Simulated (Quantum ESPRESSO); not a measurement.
# Structure of TiSe₂

TiSe₂ in the trigonal space group P3̄m1, a = 3.524 Å and c = 6.020 Å. Cell and atoms were relaxed with vdW-DF2 in Quantum ESPRESSO.

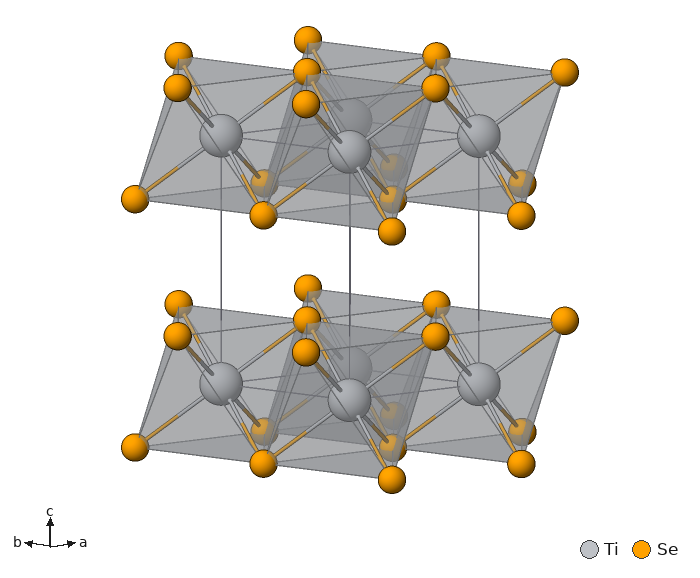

The Ti atoms sit inside the shaded polyhedra. The frame is the conventional cell. Atoms beyond the cell are drawn where they complete the neighbours of those inside.

Each Ti has six Se neighbours, 2.55 Å away, at the corners of an octahedron. The TiSe₆ octahedra share edges with one another. Each Se is bound to three Ti. The bonds drawn link the atoms into layers; none run from one layer to the next.

The conventional cell holds 1 formula unit in 64.8 Å³, which makes a density of 5.28 g/cm³.

Run time: 63 s on 8 MPI ranks of Arm Neoverse V2, shared host (Quantum ESPRESSO's pw.x, cell relaxation, rev-vdW-DF2, TiSe2, 3 atoms, k-mesh 9×9×6, cutoff 612.3 eV).

[This study's Quantum ESPRESSO runs used version 7.5.]
